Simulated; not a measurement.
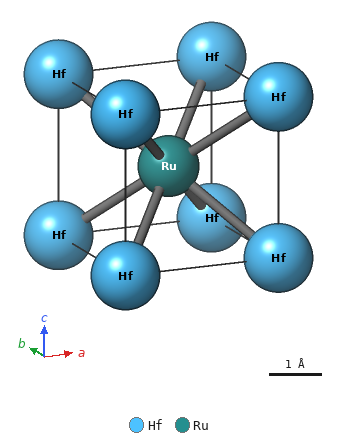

*The structure (ball-and-stick view of the cell of the calculation, seen slightly off an axis). An atom can appear more than once, as a periodic image.*

## Single-point calculation of HfRu

System: HfRu (Pm-3m, 2 atoms in the cell).
Method: DFT, PBE, PAW with the program's default frozen-core files, fully relativistic files with spin-orbit coupling.

The structure derives from an entry of the Crystallography Open Database. It belongs to a series of runs on one base structure; here: spin-orbit coupling on, PAW files.

Log:
```
Engine: dft, x86_64-unknown-linux-gnu
Pseudopotentials: kind: paw_fr
Pseudopotential: Hf, paw_fr, valence charge 26, recommended cutoff 420 eV (normal), Hf.paw#standard-fr
Pseudopotential: Ru, paw_fr, valence charge 16, recommended cutoff 420 eV (normal), Ru.paw#standard-fr
Functional definition: PBE
  parameter kappa = 0.804
  parameter beta = 0.06672455060314922
  exchange = pbe_x(kappa = kappa, mu = beta*pi^2/3)
  correlation = pbe_c(beta = beta)
non-collinear run that drives no moment, with spin-orbit: no starting moment large enough to seed its density (crystal.atoms[].spin), no starting occupations that ask for one, no magnetisation constraint and no magnetic field, so the semilocal B_xc is pinned to zero
Crystal: 2 atoms, lattice volume = 33.542 Å³
Basis set: ecut = 420 eV, 691 PW (Γ), exchange–correlation on 48×48×48 points (8 copies of the dense FFT grid, shifted against one another)
Bands: 52, of which v1, the nominal top of the filled ones, is band 42 counted from 1 (41 counted from 0)
Symmetry: 48 space group operations + 48 with time reversal
Magnetic group: BNS 221.93 (UNI 1595), of the structure as read, at distance tolerance 3.2e-5 Å
k-points: 56 of 1331
Projection manifold: j_resolved (fully-relativistic pseudo-atomic orbitals)
Non-local potential: Hf, projectors of the file, l = 0: 3, l = 1: 4, l = 2: 4, l = 3: 6
Non-local potential: Ru, projectors of the file, l = 0: 3, l = 1: 4, l = 2: 4, l = 3: 2
PAW form: soft (Blöchl's): semilocal exchange-correlation on the pseudo side does not see the compensation charge
PAW one-centre angular grid: Hf, 590 points (default); XC on 64 Gauss nodes
PAW one-centre angular grid: Ru, 590 points (default); XC on 64 Gauss nodes
Initial density: superposition of atomic densities (chi_scale 0.1, normalization cell, long waves kept (reshape's long-wave potential 0.00 eV rms))
Initial wavefunctions: pseudopotential atomic-orbital guess
Functional: x = pbe(κ = 0.804, μ = 0.2195149727645171), c = pbe(β = 0.06672455060314922)
SCF iter   1: F=—  HF=-21629.013573 eV  |F-HF|=—  |Δ(HF+E_count)|=         —  Δρ=3.09e-1  dr2=5.70e1  dr2_m=0.00e0 (ungated)  ethr=3.10e-3  |M|=0.00e0 ∫|m|=0.00e0 μB  |m|>n=0.0e0 m-floor=0.0e0 τ_xc=0.0e0  β_m=0.30  ⟨swp⟩=6.5  Hψ=5961  notcnv=0
preconditioner: auto → Kerker (q_TF=auto, 2.832 Å⁻¹)  [metal: Δε(μ)=0.065 eV  Ē_g=14.928 eV  σ=0.080 eV  W_gap=0.20  n_scr=18 (ndim 8)  ℏωp=35.1 eV  f_vac=0.000  D(μ)=1.00/eV (n_scr^D=6)]
spin=Noncollinear: Kerker preconditioning applied to the charge; magnetization (m_x, m_y, m_z) channels mix plain (no charge-response kernel on spin).
SCF iter   2: F=—  HF=-21622.150567 eV  |F-HF|=—  |Δ(HF+E_count)|=    6.86e0  Δρ=8.60e-2  dr2=3.27e0  dr2_m=0.00e0 (ungated)  ethr=3.10e-3  |M|=0.00e0 ∫|m|=0.00e0 μB  |m|>n=0.0e0 m-floor=0.0e0 τ_xc=0.0e0  β_m=0.34  ⟨swp⟩=3.3  Hψ=3335  notcnv=0  defer=80
SCF iter   3: F=—  HF=-21621.704563 eV  |F-HF|=—  |Δ(HF+E_count)|=   4.46e-1  Δρ=2.80e-2  dr2=8.36e-2  dr2_m=0.00e0 (ungated)  ethr=3.10e-3  |M|=0.00e0 ∫|m|=0.00e0 μB  |m|>n=0.0e0 m-floor=0.0e0 τ_xc=0.0e0  β_m=0.42  ⟨swp⟩=2.5  Hψ=2237  notcnv=0  defer=114
SCF iter   4: F=—  HF=-21621.778821 eV  |F-HF|=—  |Δ(HF+E_count)|=   7.43e-2  Δρ=1.69e-2  dr2=4.79e-2  dr2_m=0.00e0 (ungated)  ethr=1.99e-4  |M|=0.00e0 ∫|m|=0.00e0 μB  |m|>n=0.0e0 m-floor=0.0e0 τ_xc=0.0e0  β_m=0.62  ⟨swp⟩=2.5  Hψ=2687  notcnv=0  defer=98
SCF iter   5: F=—  HF=-21621.809206 eV  |F-HF|=—  |Δ(HF+E_count)|=   3.04e-2  Δρ=3.88e-3  dr2=4.21e-3  dr2_m=0.00e0 (ungated)  ethr=1.14e-4  |M|=0.00e0 ∫|m|=0.00e0 μB  |m|>n=0.0e0 m-floor=0.0e0 τ_xc=0.0e0  β_m=0.81  ⟨swp⟩=2.0  Hψ=2472  notcnv=0  defer=98
SCF iter   6: F=—  HF=-21621.808389 eV  |F-HF|=—  |Δ(HF+E_count)|=   8.17e-4  Δρ=1.75e-3  dr2=1.39e-3  dr2_m=0.00e0 (ungated)  ethr=1.00e-5  |M|=0.00e0 ∫|m|=0.00e0 μB  |m|>n=0.0e0 m-floor=0.0e0 τ_xc=0.0e0  β_m=0.83  ⟨swp⟩=2.7  Hψ=2681  notcnv=0  defer=98
SCF iter   7: F=—  HF=-21621.807999 eV  |F-HF|=—  |Δ(HF+E_count)|=   3.90e-4  Δρ=6.68e-4  dr2=1.51e-4  dr2_m=0.00e0 (ungated)  ethr=3.32e-6  |M|=0.00e0 ∫|m|=0.00e0 μB  |m|>n=0.0e0 m-floor=0.0e0 τ_xc=0.0e0  β_m=0.91  ⟨swp⟩=2.0  Hψ=2469  notcnv=0  defer=98
SCF iter   8: F=—  HF=-21621.807956 eV  |F-HF|=—  |Δ(HF+E_count)|=   4.38e-5  Δρ=4.01e-4  dr2=3.11e-5  dr2_m=0.00e0 (ungated)  ethr=3.59e-7  |M|=0.00e0 ∫|m|=0.00e0 μB  |m|>n=0.0e0 m-floor=0.0e0 τ_xc=0.0e0  β_m=0.96  ⟨swp⟩=2.0  Hψ=2509  notcnv=0  defer=98
SCF iter   9: F=—  HF=-21621.807947 eV  |F-HF|=—  |Δ(HF+E_count)|=   8.86e-6  Δρ=1.26e-4  dr2=3.42e-6  dr2_m=0.00e0 (ungated)  ethr=7.41e-8  |M|=0.00e0 ∫|m|=0.00e0 μB  |m|>n=0.0e0 m-floor=0.0e0 τ_xc=0.0e0  β_m=0.98  ⟨swp⟩=2.1  Hψ=1852  notcnv=0  defer=98
SCF iter  10: F=—  HF=-21621.807945 eV  |F-HF|=—  |Δ(HF+E_count)|=   1.23e-6  Δρ=1.71e-5  dr2=1.11e-7  dr2_m=0.00e0 (ungated)  ethr=8.14e-9  |M|=0.00e0 ∫|m|=0.00e0 μB  |m|>n=0.0e0 m-floor=0.0e0 τ_xc=0.0e0  β_m=0.99  ⟨swp⟩=2.0  Hψ=2544  notcnv=0  defer=98
SCF iter  11: F=-21621.807945 eV  HF=-21621.807945 eV  |F-HF|=5.70e-9  |Δ(HF+E_count)|=  9.79e-10  Δρ=1.97e-6  dr2=9.34e-10  dr2_m=0.00e0 (ungated)  ethr=2.38e-10  |M|=0.00e0 ∫|m|=0.00e0 μB  |m|>n=0.0e0 m-floor=0.0e0 τ_xc=0.0e0  ⟨swp⟩=8.6  Hψ=5458  notcnv=0
SCF 1 converged in 11 iterations: F = -21621.807945 eV  dr2 = 9.34e-10
  greatest PAW one-centre occupation: 0.999 electrons in one spin orbital (limit 2), on the Hf atom at site 0 (counted from 0), in its partial waves of l = 0
```

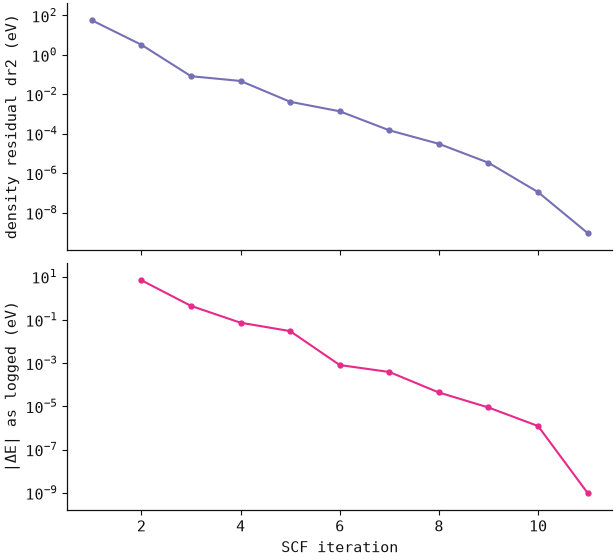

*Convergence of the self-consistent field: density residual dr2 and size of the energy change against the SCF iteration.*

The residual falls at every step.

```
NSCF: frozen V_eff on 36 k-points
SCF converged after 11 iterations
Magnetization: |M| = 0.0000 μB,  M = (+0.0000, +0.0000, +0.0000) μB
Absolute magnetization: 0.0000 μB (∫|m|)
  site 0: m = (+0.0000, +0.0000, +0.0000) μB, |m| = 0.0000 μB  (R = 1.15 Å)
  site 1: m = (+0.0000, +0.0000, +0.0000) μB, |m| = 0.0000 μB  (R = 1.15 Å)
Free energy (F): -21621.807945 eV
Harris-Foulkes:  -21621.807945 eV  (|F-HF|=5.70e-9)
Internal energy: -21621.798164 eV  (E = F + TS)
E sigma→0 (E₀):  -21621.803055 eV
Entropy (-TS):   -0.009782 eV (-4.891 meV/atom)
Fermi energy:    22.906630 eV
--- Per-component energies (eV) ---
  E_band       = 53.909437
  E_kinetic    = 941.790102
  E_local      = -6057.946971  (includes V_loc(G=0)·N_el)
  E_nonlocal   = -901.394909
  E_hartree    = 2690.590008
  E_xc         = -491.848949
  E_vxc        = -507.297302  (∫ρ·V_xc dr)
  E_paw        = -10409.892315  (= ΣΔE_a)
  E_vpaw       = 1197.576398  (= ΣTr[D̂ρ^β])
  E_aug_tail   = -0.000176  (compensation charges beyond the density's cutoff)
  E_ewald      = -7393.094955
  E_smearing   = -0.009782  (= −TS)
  E_closure    = 0.000000  (closes the sum)
  Σ components = -21621.807945   (vs F -21621.807945, Δ=0.00e0)
--- Forces (eV/Å), atoms counted from 1 ---
  atom   1  Hf    -0.00000000     0.00000000     0.00000000
  atom   2  Ru     0.00000000     0.00000000     0.00000000
  max |Σ_I F_I| component: 1.18e-29 eV/Å
--- Stress (GPa, compression-positive) ---
        4.190076       0.000000       0.000000
        0.000000       4.190076       0.000000
        0.000000       0.000000       4.190076
  P = ⅓ Tr σ = 4.1901 GPa (41.901 kbar)
--- PAW observables at the nuclei: V_zz in 10²¹ V/m², potentials from the cell's mean, atoms counted from 1 ---
  atom   1  Hf V_zz =    +0.000000   η = 0.0000   by run symmetry: forbidden
            electrostatic potential = -14236.403842 V   contact ρ = 7589167.655636 e/Å³
  atom   2  Ru V_zz =    -0.000000   η = 0.0000   by run symmetry: forbidden
            electrostatic potential = -6807.237688 V   contact ρ = 720834.469329 e/Å³
--- Band table (eV; the first three rows and the last of 56) ---
  k-point 0: bands = ["-49.6361", "-49.6361", "-38.8351", "-38.8351", "-21.9737", "-21.9737", "-18.5814", "-18.5814", "-18.5814", "-18.5814", "-13.0886", "-13.0886", "-5.2976", "-5.2976", "-5.2976", "-5.2976", "10.2909", "10.2909", "10.2909", "10.2909", "10.2931", "10.2931", "12.0273", "12.0273", "12.0273", "12.0273", "12.0352", "12.0352", "12.0373", "12.0373", "15.0864", "15.0864", "17.9950", "17.9950", "17.9950", "17.9950", "21.2368", "21.2368", "21.2368", "21.2368", "21.4618", "21.4618", "25.0949", "25.0949", "25.0949", "25.0949", "28.5557", "28.5557", "28.5557", "28.5557", "29.0103", "29.0103"]
  k-point 1: bands = ["-49.6356", "-49.6356", "-38.8340", "-38.8340", "-21.9748", "-21.9748", "-18.5857", "-18.5857", "-18.5802", "-18.5802", "-13.0948", "-13.0948", "-5.3255", "-5.3255", "-5.2967", "-5.2967", "10.2902", "10.2902", "10.2905", "10.2905", "10.2927", "10.2927", "12.0263", "12.0263", "12.0271", "12.0271", "12.0342", "12.0342", "12.0365", "12.0365", "15.2685", "15.2685", "18.0822", "18.0822", "18.1285", "18.1285", "21.2134", "21.2134", "21.2599", "21.2599", "21.4707", "21.4707", "24.8881", "24.8881", "25.1615", "25.1615", "27.7449", "27.7449", "28.0774", "28.0774", "28.6610", "28.6610"]
  k-point 2: bands = ["-49.6343", "-49.6343", "-38.8310", "-38.8310", "-21.9778", "-21.9778", "-18.5974", "-18.5974", "-18.5773", "-18.5773", "-13.1113", "-13.1113", "-5.3992", "-5.3992", "-5.2943", "-5.2943", "10.2884", "10.2884", "10.2896", "10.2896", "10.2917", "10.2917", "12.0237", "12.0237", "12.0246", "12.0246", "12.0317", "12.0317", "12.0367", "12.0367", "15.7919", "15.7919", "18.3378", "18.3378", "18.4878", "18.4878", "21.1570", "21.1570", "21.2809", "21.2809", "21.5497", "21.5497", "24.3272", "24.3272", "25.2945", "25.2945", "26.5427", "26.5427", "26.9378", "26.9378", "28.2949", "28.2949"]
  k-point 55: bands = ["-49.6193", "-49.6193", "-38.7878", "-38.7878", "-22.0272", "-22.0272", "-18.6561", "-18.6561", "-18.6551", "-18.6551", "-13.2760", "-13.2760", "-5.6921", "-5.6921", "-5.6906", "-5.6906", "10.2889", "10.2889", "10.2890", "10.2890", "10.2976", "10.2976", "12.0171", "12.0171", "12.0336", "12.0336", "12.0402", "12.0402", "12.0403", "12.0403", "19.6025", "19.6025", "19.9420", "19.9420", "20.0675", "20.0675", "21.0737", "21.0737", "21.1389", "21.1389", "21.1486", "21.1486", "23.1873", "23.1873", "23.1981", "23.1981", "29.0026", "29.0026", "29.0573", "29.0573", "30.2710", "30.2710"]
```

The run was set up as follows.

Input:
```yaml
crystal:
  lattice:
    - [3.225, 0.0, 0.0]
    - [0.0, 3.225, 0.0]
    - [0.0, 0.0, 3.225]
  atoms:
    - { symbol: Hf, position: [0.0, 0.0, 0.0] }
    - { symbol: Ru, position: [0.5, 0.5, 0.5] }
kpoints:
  mp_grid: { grid: [11, 11, 11] }
  band_path:
    path:
      - [0.0, 0.0, 0.0]
      - [0.0, 0.5, 0.0]
      - [0.5, 0.5, 0.0]
      - [0.0, 0.0, 0.0]
      - [0.5, 0.5, 0.5]
      - [0.0, 0.5, 0.0]
      - [0.5, 0.5, 0.5]
      - [0.5, 0.5, 0.0]
    npoints: 5
scf:
  occupations: { method: fermi_dirac, width: 0.08 }
hamiltonian:
  xc: pbe
  pseudopotentials: { kind: paw_fr }
output:
  forces: true
  stress: true
  eigenvalues: true
  efg: { contact_densities: true }
magnetization:
  noncollinear: true
  spin_orbit: true
```

Launched with:
```bash
dft run input.yaml --threads 1 --pin off --max-ram 2048MiB --backend cpu --events-out ev --progress --plain --runs-dir out
```

Summary:

```tsv
quantity	value
outcome	converged
space group (tolerance 0.01 Å)	Pm-3m (221)
electrons treated	42
free energy	−21621.8079 eV
Fermi energy	22.907 eV
net moment of the cell	0.00 μB
integrated absolute moment	0.00 μB
pressure	4.19 GPa
field gradient V_zz (10²¹ V/m²)	zero at all sites
largest force (length of the vector)	under 0.001 eV/Å
hardware	1 thread of AMD EPYC (Zen 5), 32 GiB of memory available, shared host
wall time	11 s
peak memory	0.81 GiB
```
